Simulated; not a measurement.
**Optical response of a layer of MoS2 (model structure)**

A sheet has no bulk dielectric constant, so the results for MoS2 (model structure) are given per area. The structure is a model built here, which may or may not match a known phase.

Program: an electronic-structure code. Level of theory: DFT, PBE, plane-wave PAW, default files, scalar-relativistic, independent-particle optical response without local fields. Results are calculated unless marked as measured.

## (1) The starting structure

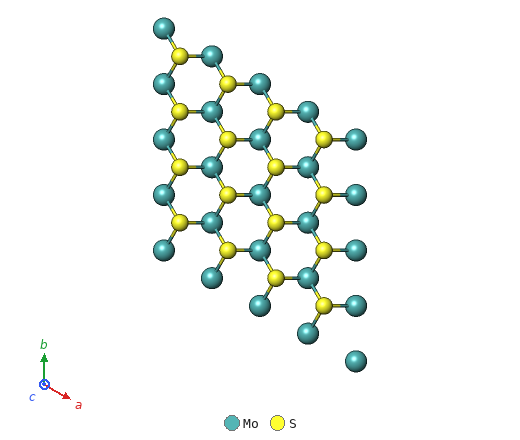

The starting structure, seen from above (molybdenum teal, sulfur yellow). 4×4×1 cells are drawn. Bonds to atoms that aren't drawn are left out. Some periodic images of atoms are drawn too.

The cell holds 3 atoms: 1 Mo and 2 S. Its edges and angles: a = 3.118 Å, b = 3.118 Å, c = 29.929 Å, α = 90.0°, β = 90.0°, γ = 120.0°. All W replaced by Mo in a single layer of WS2. Vacuum lies along c. The height across the vacuum is the one that the program set for its solve, not the one typed.

## (2) Relaxation

Spectra hang on bond lengths, so the cell is first brought to its minimum.

This step: DFT, PBE, plane-wave PAW, default files, scalar-relativistic, relaxation.

input.yaml reads:

```yaml
crystal:
  lattice:
    - [3.11845161, 0.0, 0.0]
    - [-1.55922581, 2.70065831, 0.0]
    - [0.0, 0.0, 19.125]
  atoms:
    - { symbol: Mo, position: [0.0, 0.0, 0.5] }
    - { symbol: S, position: [0.33333333, 0.66666667, 0.41988193] }
    - { symbol: S, position: [0.33333333, 0.66666667, 0.58011807] }
  periodic: [true, true, false]
kpoints:
  mp_grid: { grid: [10, 10, 1] }
scf:
  occupations: { method: fermi_dirac, width: 0.05 }
hamiltonian:
  xc: pbe
  pseudopotentials: { kind: paw }
output:
  forces: true
  stress: true
relax:
  f_tol: 0.02
  max_steps: 50
  cell: {}
```

Run with:

```console
$ dft run input.yaml --threads 4 --pin off --max-ram 8192MiB --backend cpu --events-out ev --progress --plain --runs-dir out
```

Numbers of over 12 decimals in the logs are rounded to 6 here.

Output:

```text
Warning: crystal.periodic: the lattice vector that does not repeat stood 0.000° off the slab's normal, 19.125 Å along it as the deck builds it. The run solves the slab on a vector along the normal, 29.929 Å long, with every atom where it was (on the deck's vector they left 16.06 Å outside them, and the widest stretch free of ions among them is 1.53 Å). A fractional position that the run reports is one of the run's ce [...]
crystal.periodic: the lattice vector that does not repeat stood 0.000° off the slab's normal, 19.125 Å along it as the deck builds it. The run solves the slab on a vector along the normal, 29.929 Å long, with every atom where it was (on the deck's vector they left 16.06 Å outside them, and the widest stretch free of ions among them is 1.53 Å). A fractional position that the run reports is one of the run's cell, which [...]
Engine: dft, aarch64-unknown-linux-gnu
Pseudopotentials: kind: paw
Pseudopotential: Mo, paw, valence charge 14, recommended cutoff 420 eV (normal), Mo.paw
Pseudopotential: S, paw, valence charge 6, recommended cutoff 420 eV (normal), S.paw
Functional definition: PBE
  parameter kappa = 0.804
  parameter beta = 0.066725
  exchange = pbe_x(kappa = kappa, mu = beta*pi^2/3)
  correlation = pbe_c(beta = beta)
Crystal: 3 atoms, lattice volume = 252.058 Å³
Basis set: ecut = 420 eV, 4901 PW (Γ), exchange–correlation on 48×48×432 points (8 copies of the dense FFT grid, shifted against one another)
Bands: 17, of which v1, the nominal top of the filled ones, is band 13 counted from 1 (12 counted from 0)
Symmetry: 12 space group operations
Space group: P-6m2 (ITA 187), of the structure as read, at distance tolerance 6.3e-5 Å
k-points: 14 of 100 (time reversal used)
Non-local potential: Mo, projectors of the file, l = 0: 3, l = 1: 2, l = 2: 2, l = 3: 1
Non-local potential: S, projectors of the file, l = 0: 2, l = 1: 2, l = 2: 2
PAW form: soft (Blöchl's): semilocal exchange-correlation on the pseudo side does not see the compensation charge
PAW one-centre angular grid: Mo, 590 points (default); XC on 64 Gauss nodes
PAW one-centre angular grid: S, 110 points (default); XC on 64 Gauss nodes
Initial density: superposition of atomic densities (neutral atoms: chi_scale 0, normalization atom), corrected by the library's trained network
Initial wavefunctions: pseudopotential atomic-orbital guess
Functional: x = pbe(κ = 0.804, μ = 0.219515), c = pbe(β = 0.066725)
SCF iter   1: F=—  HF=-6762.711859 eV  |F-HF|=—  |Δ(HF+E_count)|=         —  Δρ=2.78e-3  dr2=1.29e-2  ethr=1.77e-3  ⟨swp⟩=15.2  Hψ=2472  notcnv=0
preconditioner: auto → none  [insulator: Δε(μ)=1.961 eV  Ē_g=8.393 eV  σ=0.050 eV  W_gap=1.00  n_scr=16 (ndim 8)  ℏωp=9.9 eV  f_vac=0.766  D(μ)=0.00/eV (n_scr^D=0)  ε∞_Penn≈2.4]
SCF iter   2: F=—  HF=-6762.722749 eV  |F-HF|=—  |Δ(HF+E_count)|=   1.09e-2  Δρ=2.65e-3  dr2=4.32e-2  ethr=4.96e-5  ⟨swp⟩=4.0  Hψ=805  notcnv=0
SCF iter   3: F=—  HF=-6762.718065 eV  |F-HF|=—  |Δ(HF+E_count)|=   4.68e-3  Δρ=1.24e-3  dr2=3.54e-3  ethr=4.96e-5  ⟨swp⟩=2.7  Hψ=486  notcnv=0
SCF iter   4: F=—  HF=-6762.719644 eV  |F-HF|=—  |Δ(HF+E_count)|=   1.58e-3  Δρ=2.55e-4  dr2=8.10e-5  ethr=1.36e-5  ⟨swp⟩=3.1  Hψ=423  notcnv=0
SCF iter   5: F=—  HF=-6762.719796 eV  |F-HF|=—  |Δ(HF+E_count)|=   1.53e-4  Δρ=4.94e-5  dr2=1.97e-6  ethr=3.12e-7  ⟨swp⟩=3.2  Hψ=551  notcnv=0
SCF iter   6: F=—  HF=-6762.719800 eV  |F-HF|=—  |Δ(HF+E_count)|=   3.91e-6  Δρ=1.05e-5  dr2=1.00e-7  ethr=3.85e-10  ⟨swp⟩=6.4  Hψ=1686  notcnv=0
SCF iter   7: F=-6762.719801 eV  HF=-6762.719801 eV  |F-HF|=4.95e-8  |Δ(HF+E_count)|=   3.30e-7  Δρ=1.35e-6  dr2=4.59e-9  ethr=3.85e-10  ⟨swp⟩=6.1  Hψ=1004  notcnv=0
SCF 1 converged in 7 iterations: F = -6762.719801 eV  dr2 = 4.59e-9
  greatest PAW one-centre occupation: 0.998 electrons in one spin orbital (limit 2), on the Mo atom at site 0 (counted from 0), in its partial waves of l = 0
relax step   1: F+E_penalty+E_count = -6762.71980073 eV  Δ(F+E_penalty+E_count) = +0.000e0 eV  max|allowed force component| = 1.074e0 eV/Å  Δτ_max = 0.0000 Å  P = +6.000 N/m  Ω = 252.058 Å³  fix = [c, alpha, beta]  reactions: c +0.000 N/m  (7 SCF iters, dr2 threshold 1.00e-7 eV, accepted)
Crystal: 3 atoms, lattice volume = 262.356 Å³
Basis set: ecut = 420 eV, 5153 PW (Γ), exchange–correlation on 48×48×432 points (8 copies of the dense FFT grid, shifted against one another)
Initial density: handed on by an earlier stage of this run
Initial wavefunctions: those handed on with the density
iter 1 solved again at ethr=1.50e-4 eV; its pass at ethr=3.10e-3 eV (dr2=3.90e-2 eV) is discarded
SCF iter   1: F=—  HF=-6762.821766 eV  |F-HF|=—  |Δ(HF+E_count)|=         —  Δρ=2.29e-3  dr2=4.05e-2  ethr=1.50e-4  ⟨swp⟩=2.3  Hψ=2189  notcnv=0
preconditioner: auto → none  [insulator: Δε(μ)=1.896 eV  Ē_g=8.032 eV  σ=0.050 eV  W_gap=1.00  n_scr=16 (ndim 8)  ℏωp=9.7 eV  f_vac=0.765  D(μ)=0.00/eV (n_scr^D=0)  ε∞_Penn≈2.5]
SCF iter   2: F=—  HF=-6762.841166 eV  |F-HF|=—  |Δ(HF+E_count)|=   1.94e-2  Δρ=4.63e-3  dr2=1.91e-1  ethr=1.50e-4  ⟨swp⟩=4.0  Hψ=617  notcnv=0  recentre
SCF iter   3: F=—  HF=-6762.815920 eV  |F-HF|=—  |Δ(HF+E_count)|=   2.52e-2  Δρ=1.03e-3  dr2=5.22e-3  ethr=1.50e-4  ⟨swp⟩=3.4  Hψ=582  notcnv=0
SCF iter   4: F=—  HF=-6762.815362 eV  |F-HF|=—  |Δ(HF+E_count)|=   5.58e-4  Δρ=3.45e-4  dr2=1.96e-4  ethr=2.01e-5  ⟨swp⟩=2.9  Hψ=472  notcnv=0
SCF iter   5: F=—  HF=-6762.815336 eV  |F-HF|=—  |Δ(HF+E_count)|=   2.57e-5  Δρ=1.50e-4  dr2=7.53e-5  ethr=7.55e-7  ⟨swp⟩=3.4  Hψ=553  notcnv=0
SCF iter   6: F=—  HF=-6762.815314 eV  |F-HF|=—  |Δ(HF+E_count)|=   2.15e-5  Δρ=4.05e-5  dr2=2.69e-6  ethr=2.90e-7  ⟨swp⟩=3.3  Hψ=463  notcnv=0
SCF iter   7: F=-6762.815315 eV  HF=-6762.815315 eV  |F-HF|=1.41e-8  |Δ(HF+E_count)|=   3.48e-7  Δρ=4.75e-6  dr2=4.00e-8  ethr=1.15e-9  ⟨swp⟩=5.9  Hψ=1493  notcnv=0
SCF 2 converged in 7 iterations: F = -6762.815315 eV  dr2 = 4.00e-8
relax step   2: F+E_penalty+E_count = -6762.81531476 eV  Δ(F+E_penalty+E_count) = -9.551e-2 eV  max|allowed force component| = 8.693e-2 eV/Å  Δτ_max = 0.0362 Å  P = -0.004 N/m  Ω = 262.356 Å³  energy of the carried Pulay correction = -2.542e-4 eV  fix = [c, alpha, beta]  reactions: c -0.000 N/m  (7 SCF iters, dr2 threshold 3.00e-7 eV, accepted)
Crystal: 3 atoms, lattice volume = 263.578 Å³
Basis set: ecut = 420 eV, 5201 PW (Γ), exchange–correlation on 48×48×432 points (8 copies of the dense FFT grid, shifted against one another)
iter 1 solved again at ethr=1.21e-6 eV; its pass at ethr=3.10e-3 eV (dr2=3.14e-4 eV) is discarded
SCF iter   1: F=—  HF=-6762.815636 eV  |F-HF|=—  |Δ(HF+E_count)|=         —  Δρ=3.44e-4  dr2=2.97e-4  ethr=1.21e-6  ⟨swp⟩=4.9  Hψ=2337  notcnv=0
preconditioner: auto → none  [insulator: Δε(μ)=1.753 eV  Ē_g=8.014 eV  σ=0.050 eV  W_gap=1.00  n_scr=16 (ndim 8)  ℏωp=9.7 eV  f_vac=0.766  D(μ)=0.00/eV (n_scr^D=0)  ε∞_Penn≈2.5]
SCF iter   2: F=—  HF=-6762.815581 eV  |F-HF|=—  |Δ(HF+E_count)|=   5.51e-5  Δρ=2.19e-4  dr2=2.44e-4  ethr=1.14e-6  ⟨swp⟩=3.0  Hψ=460  notcnv=0
SCF iter   3: F=—  HF=-6762.815584 eV  |F-HF|=—  |Δ(HF+E_count)|=   2.71e-6  Δρ=2.03e-4  dr2=2.89e-4  ethr=9.39e-7  ⟨swp⟩=2.8  Hψ=412  notcnv=0
SCF iter   4: F=—  HF=-6762.815545 eV  |F-HF|=—  |Δ(HF+E_count)|=   3.88e-5  Δρ=6.25e-5  dr2=9.94e-6  ethr=9.39e-7  ⟨swp⟩=2.3  Hψ=306  notcnv=0
SCF iter   5: F=—  HF=-6762.815546 eV  |F-HF|=—  |Δ(HF+E_count)|=   6.95e-7  Δρ=1.29e-5  dr2=6.13e-7  ethr=3.82e-8  ⟨swp⟩=3.1  Hψ=474  notcnv=0
SCF iter   6: F=-6762.815546 eV  HF=-6762.815546 eV  |F-HF|=1.75e-7  |Δ(HF+E_count)|=   3.41e-8  Δρ=5.83e-6  dr2=2.03e-7  ethr=1.15e-9  ⟨swp⟩=7.4  Hψ=1196  notcnv=0
SCF 3 converged in 6 iterations: F = -6762.815546 eV  dr2 = 2.03e-7
relax step   3: F+E_penalty+E_count = -6762.81554566 eV  Δ(F+E_penalty+E_count) = -2.309e-4 eV  max|allowed force component| = 3.799e-2 eV/Å  Δτ_max = 0.0092 Å  P = -0.146 N/m  Ω = 263.578 Å³  energy of the carried Pulay correction = -2.837e-4 eV  fix = [c, alpha, beta]  reactions: c -0.000 N/m  (6 SCF iters, dr2 threshold 3.00e-7 eV, accepted)
[...]
relax step   4: F+E_penalty+E_count = -6762.81579988 eV  Δ(F+E_penalty+E_count) = -2.542e-4 eV  max|allowed force component| = 2.149e-3 eV/Å  Δτ_max = 0.0033 Å  P = +0.004 N/m  Ω = 262.879 Å³  energy of the carried Pulay correction = -2.668e-4 eV  fix = [c, alpha, beta]  reactions: c +0.000 N/m  (6 SCF iters, dr2 threshold 9.02e-8 eV, accepted)
Initial wavefunctions: pseudopotential atomic-orbital guess (no wavefunctions were taken with the density)
iter 1 solved again at ethr=1.72e-7 eV; its pass at ethr=3.10e-3 eV (dr2=4.48e-5 eV) is discarded
SCF iter   1: F=—  HF=-6762.815770 eV  |F-HF|=—  |Δ(HF+E_count)|=         —  Δρ=4.51e-5  dr2=3.34e-7  ethr=1.72e-7  ⟨swp⟩=6.7  Hψ=3638  notcnv=0
preconditioner: auto → none  [insulator: Δε(μ)=1.793 eV  Ē_g=8.021 eV  σ=0.050 eV  W_gap=1.00  n_scr=16 (ndim 8)  ℏωp=9.7 eV  f_vac=0.766  D(μ)=0.00/eV (n_scr^D=0)  ε∞_Penn≈2.5]
SCF iter   2: F=—  HF=-6762.815940 eV  |F-HF|=—  |Δ(HF+E_count)|=   1.70e-4  Δρ=2.24e-5  dr2=9.97e-8  ethr=1.28e-9  ⟨swp⟩=3.4  Hψ=537  notcnv=0
SCF iter   3: F=—  HF=-6762.816043 eV  |F-HF|=—  |Δ(HF+E_count)|=   1.03e-4  Δρ=1.11e-5  dr2=9.00e-7  ethr=3.84e-10  ⟨swp⟩=4.5  Hψ=623  notcnv=0  recentre
SCF iter   4: F=—  HF=-6762.816052 eV  |F-HF|=—  |Δ(HF+E_count)|=   8.64e-6  Δρ=2.03e-6  dr2=1.85e-9  ethr=3.84e-10  ⟨swp⟩=3.6  Hψ=525  notcnv=0
SCF iter   5: F=—  HF=-6762.816055 eV  |F-HF|=—  |Δ(HF+E_count)|=   3.22e-6  Δρ=3.96e-7  dr2=9.43e-11  ethr=7.10e-12  ⟨swp⟩=4.2  Hψ=580  notcnv=0
SCF iter   6: F=-6762.816056 eV  HF=-6762.816056 eV  |F-HF|=6.31e-9  |Δ(HF+E_count)|=   3.05e-7  Δρ=4.74e-8  dr2=5.52e-12  ethr=1.00e-12  ⟨swp⟩=10.9  Hψ=1743  notcnv=0
SCF 5 converged in 6 iterations: F = -6762.816056 eV  dr2 = 5.52e-12
relax step   5: F+E_penalty+E_count = -6762.81605554 eV  Δ(F+E_penalty+E_count) = -2.557e-4 eV  max|allowed force component| = 2.037e-3 eV/Å  Δτ_max = 0.0000 Å  P = +0.004 N/m  Ω = 262.879 Å³  fix = [c, alpha, beta]  reactions: c +0.000 N/m  stress off target by 3.62e-3 N/m on what of the cell is left free  SCF on the basis re-selected at this cell (its energy is not comparable with the rows above)  (6 SCF iters)
basis re-selected at this cell: Δ(F+E_penalty+E_count) = -2.557e-4 eV, ΔP = -0.000 N/m vs the last step (what re-selecting the basis moved, of the pressure what is left beyond the Pulay correction that the steps carried, after the strain that the cell walked since its last selection, with what the two solves' SCF thresholds leave and, on support functions, any second-order correction that the steps lacked; it is no m [...]
SCF converged after 6 iterations
Free energy (F): -6762.816056 eV
Harris-Foulkes:  -6762.816056 eV  (|F-HF|=6.31e-9)
Internal energy: -6762.816056 eV  (E = F + TS)
E sigma→0 (E₀):  -6762.816056 eV
Fermi energy:    -5.065411 eV
--- Per-component energies (eV) ---
  E_band       = -576.066785
  E_kinetic    = 654.902656
  E_local      = -43952.766339  (includes V_loc(G=0)·N_el)
  E_nonlocal   = 199.062051
  E_hartree    = 21540.175184
  E_xc         = -378.037414
  E_vxc        = -404.347240  (∫ρ·V_xc dr)
  E_paw        = -4401.471275  (= ΣΔE_a)
  E_vpaw       = -153.268649  (= ΣTr[D̂ρ^β])
  E_aug_tail   = 0.000043  (compensation charges beyond the density's cutoff)
  E_ewald      = 19575.319038
  E_smearing   = -0.000000  (= −TS)
  E_closure    = 0.000000  (closes the sum)
  Σ components = -6762.816056   (vs F -6762.816056, Δ=0.00e0)
--- Forces (eV/Å), atoms counted from 1 ---
  atom   1  Mo    -0.00000000     0.00000000    -0.00000000
  atom   2  S      0.00000000     0.00000000    -0.00203734
  atom   3  S      0.00000000     0.00000000     0.00203734
  max |Σ_I F_I| component: 1.14e-16 eV/Å
--- 2D stress c σ (N/m, compression-positive) ---
        0.003623      -0.000000      -0.000000
       -0.000000       0.003623       0.000000
       -0.000000       0.000000       0.000000
  P = ½ c Tr σ = 0.0036 N/m
--- Relaxed structure (4 steps of the walk, 4 accepted, 1 SCFs on fresh bases) ---
  F+E_penalty+E_count = -6762.81605554 eV   max|allowed force component| = 2.037e-3 eV/Å   (the final SCF, on the basis selected at the relaxed cell)
  cell:  # Å, volume = 262.8787 Å³
    - [3.184682, 2.9480604809676896e-9, 0]
    - [-1.592341, 2.758015, 0]
    - [0, 0, 29.929032]
  atoms:
    - { symbol: Mo, position: [3.7007434429898743e-17, 4.523130833406372e-17, 0.319506] }
    - { symbol: S, position: [0.333333, 0.666667, 0.267297] }
    - { symbol: S, position: [0.333333, 0.666667, 0.371715] }
```

It took 8.4 s on 4 threads of Arm Neoverse V1, shared host; peak memory 0.49 GiB; 30 s of CPU time.

With the open boundary the program solves in a cell lengthened to 29.9 Å along the normal; volumes below are of that cell.

Step by step:

| step | energy less that of the first step (eV) | largest force component (eV/Å) | volume (Å³) |
| --- | --- | --- | --- |
| 1 | 0.0000 | 1.0742 | 252.06 |
| 2 | -0.0955 | 0.0869 | 262.36 |
| 3 | -0.0957 | 0.0380 | 263.58 |
| 4 | -0.0960 | 0.0021 | 262.88 |
| 5* | -0.0963 | 0.0020 | 262.88 |

Relaxation steps marked * repeat the geometry before them on a plane-wave basis chosen anew for their cell, so energy and pressure can jump there.

The run keeps the 12 symmetry operations that it works with, so distortions that break them were not tested.

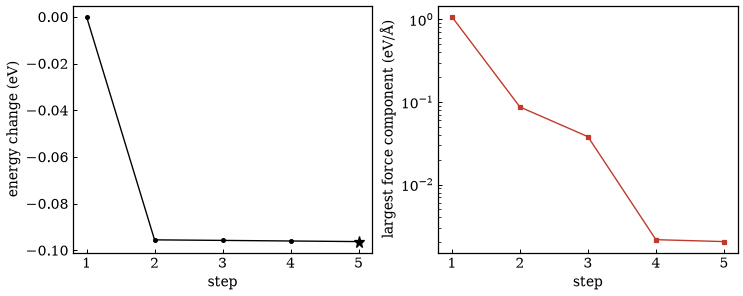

Energy and largest force along the relaxation. Stars mark steps on a basis chosen anew.

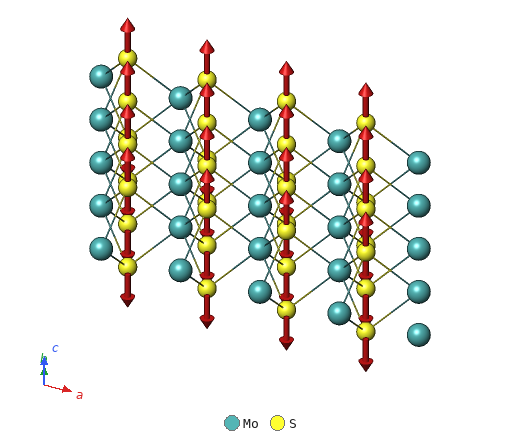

Displacements in the relaxation, exaggerated, measured against the changing cell; the longest in the cell stands for 0.03 Å. Bonds to atoms that aren't drawn are left out. 4×4×1 cells are drawn. Some periodic images of atoms are drawn too.

| cell as run | before | after | change |
| --- | --- | --- | --- |
| a (Å) | 3.118 | 3.185 | +2.1 % |
| b (Å) | 3.118 | 3.185 | +2.1 % |

The atoms that moved most (Å, along periodic axes as changes of fractional coordinates times the final cell, across vacuum about the mean position):

| atom | dx | dy | dz | length |
| --- | --- | --- | --- | --- |
| S2 | 0.000 | 0.000 | -0.030 | 0.030 |
| S3 | 0.000 | 0.000 | 0.030 | 0.030 |

The relaxed structure:

```xyz
3
Lattice="3.1847 0.0000 0.0000 -1.5923 2.7580 0.0000 0.0000 0.0000 29.9290" Properties=species:S:1:pos:R:3
Mo    0.0000    0.0000    9.5625
S     0.0000    1.8387    7.9999
S     0.0000    1.8387   11.1251
```

The relaxation ends with a largest force component of 0.0020 eV/Å.

[end of part 1 of 2]

[Logs are printed without paths, hosts, clocks, repeated set-up lines and the standing remarks that a program may print on its own settings, such as how far it seeks lower states.]

[Hosts, paths, dates, database ids (printed as entryN), source tags and the programs' standing remarks are cut or masked in the printed files.]
